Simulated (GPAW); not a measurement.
# W2C: plasmons and their dispersion

Wanted: the plasmon energy of W2C and how it moves with q.

Program: GPAW 26.7.0. Level of theory: DFT, PBE, plane-wave PAW (GPAW data sets), scalar-relativistic, RPA, finite momentum transfer. Results are calculated unless marked as measured.

## Step 1: Starting point

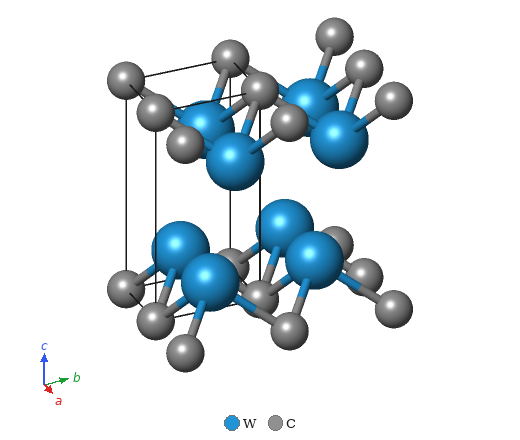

The cell as given, slightly off an axis (tungsten blue, carbon grey). 2×2×1 cells are drawn. Bonds to atoms that aren't drawn are left out. Some periodic images of atoms are drawn too.

As a file:

```xyz
3
Lattice="3.0700 0.0000 0.0000 -1.5350 2.6587 0.0000 0.0000 0.0000 4.6784" Properties=species:S:1:pos:R:3 pbc="T T T"
W     1.5350    0.8862    1.1868
W     0.0000    1.7725    3.4917
C     0.0000    0.0000    0.0000
```

## Step 2: Bands for the response

At the fixed density, many empty bands are solved on the mesh of the response, since the spectrum sums over them.

This step: DFT, PBE, plane-wave PAW (GPAW data sets), scalar-relativistic, bands at fixed density (GPAW 26.7.0).

The input, nscf.py:

```python
from ase.dft.bandgap import bandgap
from gpaw import GPAW, FermiDirac

calc = GPAW('gs.gpw').fixed_density(kpts={'size': (18, 18, 9), 'gamma': True}, nbands=52, convergence={'bands': 46},
                                    occupations=FermiDirac(0.05), txt='nscf.txt')
print('gap (eV)', bandgap(calc, output=None)[0])
print('direct gap (eV)', bandgap(calc, direct=True, output=None)[0])
print('top band over the Fermi level (eV)', min(calc.get_eigenvalues(kpt=k)[45] for k in range(len(calc.get_ibz_k_points()))) - calc.get_fermi_level())
calc.write('full.gpw', mode='all')
```

The run is started by

```
> OMP_NUM_THREADS=1 python nscf.py
```

Numbers of over 12 decimals in the logs are rounded to 6 here.

What it wrote:

```text
Diagonalizing LCAO Hamiltonian
Converting LCAO to pw mode
convergence criteria:
- Maximum integral of absolute [eigenst]ate change: 4e-08 eV^2 / valence electron
maximum number of iterations: 150

SCF iterations
|iter     |      energy | eigst |  dens |
|iter:   1||             | +3.24 |       |
|iter:   2||             | +2.04 |       |
|iter:   3||             | +0.78 |       |
[...]
|iter:   9||             | -5.81 |       |
|iter:  10||             | -6.94 |       |
|iter:  11||             | -7.57c|       |
SCF steps: 11
  __  _  _
 | _ |_)|_||  |
 |__||  | ||/\| - 26.7.0

Versions:
  Python: 3.12.14
  ASE:    3.29.0
  Numpy:  2.5.5
  Scipy:  1.18.1
  Libxc:  7.0.0

Input parameters:
  mode=PW(ecut=500.0),
  convergence={'bands': 46},
  gpts=array([16, 16, 25]),
  kpts=MonkhorstPack(size=(18, 18, 9), gamma=True),
  maxiter=150,
  nbands=52,
  occupations=Occupations(name='fermi-dirac', width=0.05, fixmagmom=False),
  parallel={},
  xc=XC(name='PBE')

--- standard output ---
gap (eV) 0.0
direct gap (eV) 0.0
top band over the Fermi level (eV) 35.388946
```

Wall time 3.8 min (1 thread of Arm Neoverse V1, shared host); peak memory 0.46 GiB.

## Step 3: Loss at finite momentum

The inverse dielectric function at finite momentum is what electrons and inelastic X-rays measure.

This step: DFT, PBE, plane-wave PAW (GPAW data sets), scalar-relativistic, RPA, finite momentum transfer (GPAW 26.7.0).

The input, eels.py:

```python
import numpy as np
from gpaw.response.df import DielectricFunction

df = DielectricFunction('full.gpw', frequencies={'type': 'nonlinear', 'domega0': 0.03, 'omega2': 8},
                        ecut=50,
                        eta=0.15,
                        nbands=46,
                        txt='df.txt')
for i, q_c in enumerate([[0.0555555556, 0.0000000000, 0.0000000000], [0.1666666667, 0.0000000000, 0.0000000000], [0.2222222222, 0.0000000000, 0.0000000000], [0.2777777778, 0.0000000000, 0.0000000000], [0.3333333333, 0.0000000000, 0.0000000000], [0.4444444444, 0.0000000000, 0.0000000000]]):
    df.get_eels_spectrum(xc='RPA', q_c=np.array(q_c), filename=f'eels_{i}.csv')
```

The run is started by

```
> OMP_NUM_THREADS=1 python eels.py
```

What it wrote:

```text
Using integrator: PointIntegrator
NonLinearFrequencyDescriptor(from 0.000 to 114.687 eV, 552 points)
Nonperiodic BCs:  [False False False]
Using integrator: PointIntegrator
NonLinearFrequencyDescriptor(from 0.000 to 114.687 eV, 552 points)
Nonperiodic BCs:  [False False False]
Using integrator: PointIntegrator

Calculating chi0 body with:
    Ground state adapter containing:
    Number of spins: 1
    Number of kpoints: 2916
    Number of irreducible kpoints: 293
    Number of completely occupied states: 15
    Number of partially occupied states: 20

    Linear response parametrization:
    q_c: [0.0555555556, 0.0, 0.0]
    Number of frequency points: 552
    Planewave cutoff: 50.0
    Number of bands: 46
    Number of planewaves: 29
    Broadening (eta): 0.15

Integrating chi0 body.

Symmetries of q_c:
    Direct symmetries (Uq -> q): 2
    Indirect symmetries (TUq -> q): 0
In total 2 allowed symmetries.

1539 groups of equivalent kpoints. 47.222222% reduction.

Integral kind: spectral function
```

It took 8.7 min on 1 thread; peak memory 0.28 GiB.

This step gave:

| Item | Value |
| --- | --- |
| centre of weight of the strongest loss peak in the window | 26.17 eV |

The loss function −Im 1/ε(q,E) has structure finer than the step of the table below, so its rows give means over 2.5 eV, whole bins alone (the curve runs from 0 to 35.3 eV). Peaks (eV: height): q = 0.13 Å⁻¹ 25.77: 2.88; q = 0.39 Å⁻¹ 28.00: 2.50; q = 0.53 Å⁻¹ 28.00: 2.28; q = 0.66 Å⁻¹ 28.18: 2.07; q = 0.79 Å⁻¹ 28.18: 1.85.

The momentum lies along (0.87, 0.50, 0.00); shown as far as the bands summed reach, 35 eV; sum at mesh points, not converged in k. The loss function −Im 1/ε(q,E) by energy loss; means over each step:

| energy loss (eV) | q = 0.13 Å⁻¹ | q = 0.39 Å⁻¹ | q = 0.53 Å⁻¹ | q = 0.66 Å⁻¹ | q = 0.79 Å⁻¹ | q = 1.05 Å⁻¹ |
| --- | --- | --- | --- | --- | --- | --- |
| 2.5 | 0.0496 | 0.0411 | 0.0362 | 0.0330 | 0.0323 | 0.0317 |
| 5.0 | 0.0723 | 0.0750 | 0.0766 | 0.0767 | 0.0745 | 0.0689 |
| 7.5 | 0.137 | 0.135 | 0.132 | 0.127 | 0.121 | 0.117 |
| 10.0 | 0.157 | 0.164 | 0.170 | 0.178 | 0.188 | 0.189 |
| 12.5 | 0.234 | 0.245 | 0.251 | 0.254 | 0.254 | 0.258 |
| 15.0 | 0.265 | 0.277 | 0.282 | 0.287 | 0.295 | 0.303 |
| 17.5 | 0.464 | 0.479 | 0.486 | 0.489 | 0.483 | 0.452 |
| 20.0 | 0.830 | 0.783 | 0.761 | 0.739 | 0.713 | 0.637 |
| 22.5 | 1.35 | 1.24 | 1.16 | 1.06 | 0.979 | 0.831 |
| 25.0 | 2.38 | 2.06 | 1.85 | 1.61 | 1.38 | 0.990 |
| 27.5 | 2.28 | 2.21 | 2.08 | 1.88 | 1.66 | 1.22 |
| 30.0 | 1.29 | 1.38 | 1.46 | 1.54 | 1.52 | 1.25 |
| 32.5 | 0.660 | 0.733 | 0.800 | 0.927 | 1.05 | 1.13 |

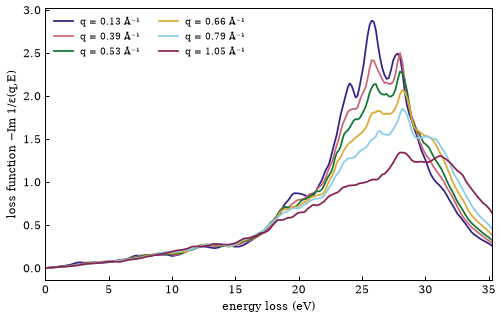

Loss function −Im 1/ε(q,E), plotted against energy loss.

## Step 4: Outcome

| Property | Result |
| --- | --- |
| centre of weight of the strongest loss peak in the window (loss at finite momentum, q = 0.13 per Å) | 26.2 eV |

What this shows: At q = 0.13 Å⁻¹ the loss function has distinct maxima near 24.1 eV, 25.8 eV and 27.8 eV. Loss at finite momentum: the centre of weight of the main loss peak, taken over the points above half height, moves from 26.2 eV at q = 0.13 Å⁻¹ to 27.9 eV at 0.79 Å⁻¹. Heights and fine structure depend on the k-mesh and the broadening typed. Spin-orbit coupling is left out although heavy atoms are present. The window ends at 35 eV, and stronger loss can lie above it. 

[Machine, clock and banner lines and Python warnings are left out of the logs.]

[Logs are printed without paths, hosts, clocks, repeated set-up lines and the standing remarks that a program may print on its own settings, such as how far it seeks lower states.]

[Hosts, paths, dates, database ids (printed as entryN), source tags and the programs' standing remarks are cut or masked in the printed files.]
